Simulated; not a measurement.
# Which axis? Three views of GdCl₃

GdCl₃, hexagonal, space group P6₃/m (No. 176); a = 7.333 Å and c = 4.042 Å. This is the relaxed structure, by PBEsol.

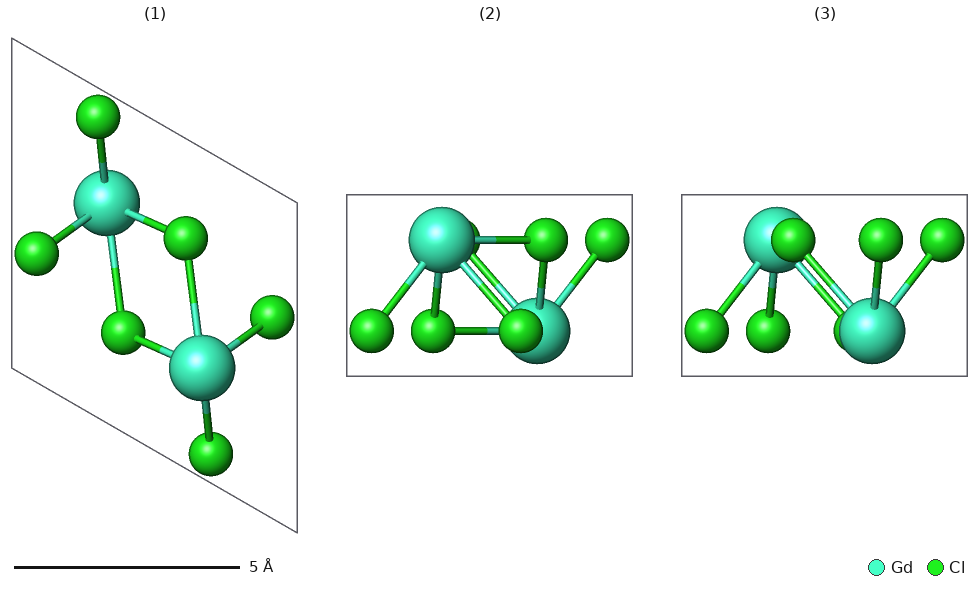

**Which panel looks down c?** Panel (1). Down c the outline of a hexagonal cell is a rhombus with angles of 60° and 120°, 7.33 Å on a side. The other two show rectangles of 6.35 by 4.04 Å, since a and b make an angle of 120° and so one of them is seen foreshortened.

The run says nothing on whether this crystal structure is the stable one.

The run (cell relaxation, PBEsol, spin-polarised, GdCl3, 8 atoms, k-mesh 4×4×7, cutoff 420 eV) took 34 s on 4 threads of Arm Neoverse V2, shared host.
